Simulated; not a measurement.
**ZrS: a line through a two-coordinate scan**

One line of a two-coordinate grid on ZrS (Fm-3m, No. 225; 2 atoms in the cell): amplitude of mode 6 (240 cm⁻¹) is varied, at equal normal strain along x, y and z = −2.50 %.

The COD entry's cell or inner coordinates are ideal or old and differ from later refinements, so a difference from it is no clean test against experiment.

Method: DFT PBE, scalar-relativistic, plane waves, PAW.

9 further runs of the same task are left out: 9 set aside as unsound or not needed.

### 1 The structure to begin with

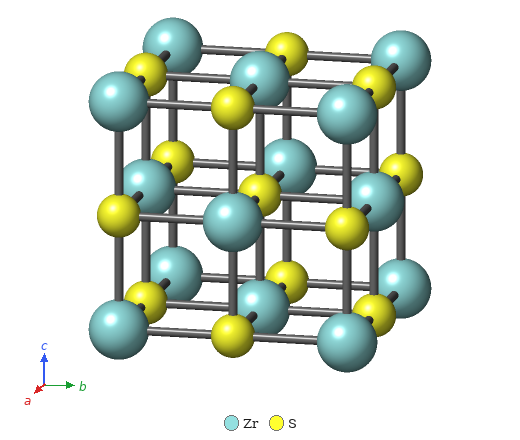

The starting structure, seen slightly off an axis (zirconium light teal, sulfur yellow). Atoms on the faces are drawn again on the opposite ones. The cell drawn here is the conventional one.

Structure file:

```
CELL_PARAMETERS angstrom
0.00000 2.61426 2.61426
2.61426 0.00000 2.61426
2.61426 2.61426 0.00000
ATOMIC_POSITIONS crystal
Zr 0.00000 0.00000 0.00000
S 0.50000 0.50000 0.50000
```

It is the result of an earlier relaxation at this level (volume 17.87 Å³/atom; gap on the mesh: none (metal)).

### 2 What is varied

The energy is mapped over a normal mode and a strain (zone-centre modes of the cell shown) (x along [1 0 0], y along [0 1 0], z along [0 0 1] of the conventional cell).

The axes are (1) amplitude of mode 6 (240 cm⁻¹), largest displacement in the unstrained cell: 11 values from −0.180 Å; (2) equal normal strain along x, y and z: 7 values from −2.50 %.

Nothing else is relaxed (the pattern is fixed in fractional coordinates). Energies count from the relaxed high-symmetry cell. Points are written as (first, second).

The modes come from a phonon run on the reference cell, made beforehand.

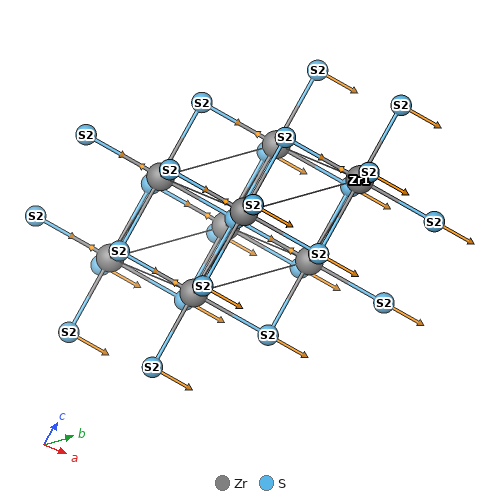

The reference structure; orange arrows give the pattern of the mode.

The patterns, per unit of each coordinate (Å):

| atom | x1 | y1 | z1 |
| --- | --- | --- | --- |
| Zr1 | 0.000 | 0.000 | -0.351 |
| S2 | 0.000 | 0.000 | 1.000 |

### 3 The run at (−0.180 Å, −2.50 %)

File input.yaml:

```yaml
crystal:
  lattice:
    - [0.0, 2.5489035981, 2.5489035981]
    - [2.5489035981, 0.0, 2.5489035981]
    - [2.5489035981, 2.5489035981, 0.0]
  atoms:
    - { symbol: Zr, position: [0.0120990949, 0.0120990949, -0.0120990949] }
    - { symbol: S, position: [0.4655734332, 0.4655734332, 0.5344265668] }
basis:
  ecutwfc: 420
kpoints:
  mp_grid: { grid: [14, 14, 14] }
hamiltonian:
  xc: pbe
scf:
  occupations: { method: gaussian, width: 0.15 }
output:
  forces: true
  stress: true
  eigenvalues: true
```

Started as:

```bash
$ dft run input.yaml --threads 1 --pin off --max-ram 2048MiB --backend cpu --events-out ev --progress --plain --runs-dir out
```

The program printed, cut to the lines that bear on the results:

```text
Warning: RAYON_NUM_THREADS=1 ignored (pool sized by the plan → 1); use --threads N
[...]
Pseudopotentials: kind: paw
Pseudopotential: Zr, paw, valence charge 12, recommended cutoff 420 eV (normal), Zr.paw
Pseudopotential: S, paw, valence charge 6, recommended cutoff 420 eV (normal), S.paw
Functional definition: PBE
[...]
Crystal: 2 atoms, lattice volume = 33.120 Å³
Basis set: ecut = 420 eV, 645 PW (Γ), exchange–correlation on 50×50×50 points (8 copies of the dense FFT grid, shifted against one another)
Bands: 13, of which v1, the nominal top of the filled ones, is band 9 counted from 1 (8 counted from 0)
Symmetry: 8 space group operations
Space group: I4mm (ITA 107), of the structure as read, at distance tolerance 3.2e-5 Å
k-points: 244 of 2744 (time reversal used)
[...]
SCF iter   1: F=—  HF=-5088.353578 eV  |F-HF|=—  |Δ(HF+E_count)|=         —  Δρ=2.38e-3  dr2=1.25e-3  ethr=1.77e-3  ⟨swp⟩=5.6  Hψ=40836  notcnv=0
[...]
SCF iter   6: F=-5088.350969 eV  HF=-5088.350969 eV  |F-HF|=1.58e-8  |Δ(HF+E_count)|=   4.21e-7  Δρ=7.26e-6  dr2=8.36e-9  ethr=5.56e-10  ⟨swp⟩=5.9  Hψ=20263  notcnv=0
[...]
SCF converged after 6 iterations
Free energy (F): -5088.350969 eV
[...]
E sigma→0 (E₀):  -5088.343109 eV
Entropy (-TS):   -0.015721 eV (-7.861 meV/atom)
Fermi energy:    15.988531 eV
[...]
--- Forces (eV/Å), atoms counted from 1 ---
  atom   1  Zr    -0.00000000    -0.00000000    -2.36335399
  atom   2  S     -0.00000000    -0.00000000     2.36340019
[...]
--- Stress (GPa, compression-positive) ---
       10.652962       0.000000       0.000000
        0.000000      10.652962       0.000000
        0.000000       0.000000      28.467088
  P = ⅓ Tr σ = 16.5910 GPa (165.910 kbar)
--- Band table (eV; the first three rows and the last of 244) ---
  k-point 0: bands = ["-33.6601", "-11.7121", "-11.6301", "-11.6301", "-0.1558", "11.9854", "12.0243", "12.0243", "14.6270", "15.1220", "15.1220", "15.3762", "16.1640", "18.6163", "22.9638", "28.9548", "28.9548"]
[...]
```

Wall time 11 s (1 thread of AMD EPYC 7R43 (Zen 3), shared host); peak memory 0.5 GiB.

On the map this point reads 339 meV.

### 4 The run at (−0.144 Å, −2.50 %)

input.yaml: that of step 3 with these lines changed.

```diff
@@ -6,4 +6,4 @@
   atoms:
-    - { symbol: Zr, position: [0.0120990949, 0.0120990949, -0.0120990949] }
-    - { symbol: S, position: [0.4655734332, 0.4655734332, 0.5344265668] }
+    - { symbol: Zr, position: [0.0096792759, 0.0096792759, -0.0096792759] }
+    - { symbol: S, position: [0.4724587466, 0.4724587466, 0.5275412534] }
 basis:
```

Started as:

```bash
$ dft run input.yaml --threads 1 --pin off --max-ram 2048MiB --backend cpu --events-out ev --progress --plain --runs-dir out
```

The program printed, cut to the lines that bear on the results:

```text
[...]
SCF converged after 6 iterations
Free energy (F): -5088.447324 eV
[...]
E sigma→0 (E₀):  -5088.439298 eV
Entropy (-TS):   -0.016052 eV (-8.026 meV/atom)
Fermi energy:    16.032891 eV
[...]
--- Forces (eV/Å), atoms counted from 1 ---
  atom   1  Zr     0.00000000     0.00000000    -1.72206544
  atom   2  S     -0.00000000     0.00000000     1.72215965
[...]
--- Stress (GPa, compression-positive) ---
       11.148073       0.000000       0.000000
        0.000000      11.148073       0.000000
        0.000000      -0.000000      22.464735
  P = ⅓ Tr σ = 14.9203 GPa (149.203 kbar)
--- Band table (eV; the first three rows and the last of 244) ---
  k-point 0: bands = ["-33.6761", "-11.6985", "-11.6473", "-11.6473", "-0.1619", "12.1502", "12.1862", "12.1862", "14.5995", "14.9396", "14.9396", "15.3535", "15.8920", "18.6561", "23.0851", "28.9675", "28.9675"]
[...]
```

Run time: 11 s. Hardware: 1 thread of AMD EPYC 7R43 (Zen 3), shared host; peak memory 0.49 GiB.

Energy on the map's scale: 243 meV.

### 5 Changing settings: occupations.method tetrahedron_uncorrected, width left out

input.yaml: that of step 4 with these lines changed.

```diff
@@ -15,6 +15,6 @@
 scf:
-  occupations: { method: gaussian, width: 0.15 }
+  occupations: { method: tetrahedron_uncorrected }
 output:
   forces: true
+  eigenvalues: true
   stress: true
-  eigenvalues: true
```

Started as:

```bash
$ dft run input.yaml --threads 1 --pin off --max-ram 2048MiB --backend cpu --events-out ev --progress --plain --runs-dir out
```

The program printed, cut to the lines that bear on the results:

```text
Warning: RAYON_NUM_THREADS=1 ignored (pool sized by the plan → 1); use --threads N
[...]
Pseudopotentials: kind: paw
Pseudopotential: Zr, paw, valence charge 12, recommended cutoff 420 eV (normal), Zr.paw
Pseudopotential: S, paw, valence charge 6, recommended cutoff 420 eV (normal), S.paw
Functional definition: PBE
[...]
Crystal: 2 atoms, lattice volume = 33.120 Å³
Basis set: ecut = 420 eV, 645 PW (Γ), exchange–correlation on 50×50×50 points (8 copies of the dense FFT grid, shifted against one another)
Bands: 13, of which v1, the nominal top of the filled ones, is band 9 counted from 1 (8 counted from 0)
Symmetry: 8 space group operations
Space group: I4mm (ITA 107), of the structure as read, at distance tolerance 3.2e-5 Å
k-points: 244 of 2744 (time reversal used)
[...]
SCF iter   1: F=—  HF=-5088.405219 eV  |F-HF|=—  |Δ(HF+E_count)|=         —  Δρ=2.46e-3  dr2=1.63e-3  ethr=1.77e-3  ⟨swp⟩=6.2  Hψ=41652  notcnv=0
[...]
SCF iter   6: F=-5088.402212 eV  HF=-5088.402212 eV  |F-HF|=2.91e-9  |Δ(HF+E_count)|=   1.62e-6  Δρ=1.39e-5  dr2=5.92e-8  ethr=5.56e-10  ⟨swp⟩=4.8  Hψ=20333  notcnv=0
[...]
SCF converged after 6 iterations
Free energy (F): -5088.402212 eV
[...]
E sigma→0 (E₀):  -5088.402212 eV
Entropy (-TS):   -0.000005 eV (-0.002 meV/atom)
Fermi energy:    16.021269 eV
[...]
--- Forces (eV/Å), atoms counted from 1 ---
  atom   1  Zr     0.00000000     0.00000000    -1.64282052
  atom   2  S     -0.00000000     0.00000000     1.64284003
[...]
--- Stress (GPa, compression-positive) ---
       11.345644       0.000000       0.000000
        0.000000      11.345644       0.000000
        0.000000       0.000000      22.714897
  P = ⅓ Tr σ = 15.1354 GPa (151.354 kbar)
--- Band table (eV; the first three rows and the last of 244) ---
  k-point 0: bands = ["-33.6776", "-11.6976", "-11.6498", "-11.6498", "-0.1615", "12.1533", "12.1865", "12.1865", "14.5971", "14.9390", "14.9390", "15.3515", "15.8913", "18.6558", "23.0846", "28.9682", "28.9682"]
[...]
```

Wall time 12 s (1 thread of AMD EPYC 7R43 (Zen 3), shared host); peak memory 0.47 GiB.

| run | ending | energy change | pressure (GPa) | gap (eV) | force (eV/Å) | cycles | time |
| --- | --- | --- | --- | --- | --- | --- | --- |
| step 4 | converged | 0 | 14.9 | 0.00 | 1.72 | 6 | 11 s |
| variant | converged | +18.5 meV/atom (σ→0) | 15.1 | 0.00 | 1.64 | 6 | 12 s |

Changing the smearing moves the energy by +18.5 meV/atom (σ→0 values), and the largest force goes from 1.72 to 1.64 eV/Å.

### 6 Grid point (−0.108 Å, −2.50 %)

input.yaml: that of step 4 with these lines changed.

```diff
@@ -6,4 +6,4 @@
   atoms:
-    - { symbol: Zr, position: [0.0096792759, 0.0096792759, -0.0096792759] }
-    - { symbol: S, position: [0.4724587466, 0.4724587466, 0.5275412534] }
+    - { symbol: Zr, position: [0.0072594569, 0.0072594569, -0.0072594569] }
+    - { symbol: S, position: [0.4793440599, 0.4793440599, 0.5206559401] }
 basis:
```

Started as:

```bash
$ dft run input.yaml --threads 1 --pin off --max-ram 2048MiB --backend cpu --events-out ev --progress --plain --runs-dir out
```

The program printed, cut to the lines that bear on the results:

```text
Warning: RAYON_NUM_THREADS=1 ignored (pool sized by the plan → 1); use --threads N
[...]
Pseudopotentials: kind: paw
Pseudopotential: Zr, paw, valence charge 12, recommended cutoff 420 eV (normal), Zr.paw
Pseudopotential: S, paw, valence charge 6, recommended cutoff 420 eV (normal), S.paw
Functional definition: PBE
[...]
Crystal: 2 atoms, lattice volume = 33.120 Å³
Basis set: ecut = 420 eV, 645 PW (Γ), exchange–correlation on 50×50×50 points (8 copies of the dense FFT grid, shifted against one another)
Bands: 13, of which v1, the nominal top of the filled ones, is band 9 counted from 1 (8 counted from 0)
Symmetry: 8 space group operations
Space group: I4mm (ITA 107), of the structure as read, at distance tolerance 3.2e-5 Å
k-points: 244 of 2744 (time reversal used)
[...]
SCF iter   1: F=—  HF=-5088.518874 eV  |F-HF|=—  |Δ(HF+E_count)|=         —  Δρ=2.05e-3  dr2=1.10e-3  ethr=1.77e-3  ⟨swp⟩=5.6  Hψ=40467  notcnv=0
[...]
SCF iter   6: F=-5088.516288 eV  HF=-5088.516288 eV  |F-HF|=1.92e-8  |Δ(HF+E_count)|=   3.85e-7  Δρ=1.14e-5  dr2=4.59e-8  ethr=5.56e-10  ⟨swp⟩=5.9  Hψ=20387  notcnv=0
[...]
SCF converged after 6 iterations
Free energy (F): -5088.516288 eV
[...]
E sigma→0 (E₀):  -5088.508366 eV
Entropy (-TS):   -0.015843 eV (-7.922 meV/atom)
Fermi energy:    16.066544 eV
[...]
--- Forces (eV/Å), atoms counted from 1 ---
  atom   1  Zr     0.00000000     0.00000000    -1.20224776
  atom   2  S     -0.00000000     0.00000000     1.20231786
[...]
--- Stress (GPa, compression-positive) ---
       11.525719       0.000000       0.000000
        0.000000      11.525719       0.000000
        0.000000       0.000000      17.867889
  P = ⅓ Tr σ = 13.6398 GPa (136.398 kbar)
--- Band table (eV; the first three rows and the last of 244) ---
  k-point 0: bands = ["-33.6897", "-11.6905", "-11.6612", "-11.6612", "-0.1669", "12.2998", "12.3268", "12.3268", "14.5779", "14.7816", "14.7816", "15.3353", "15.6564", "18.6884", "23.1832", "28.9780", "28.9780"]
[...]
```

Run time: 11 s. Hardware: 1 thread of AMD EPYC 7R43 (Zen 3), shared host; peak memory 0.48 GiB.

On the map this point reads 174 meV.

[end of part 1 of 2]
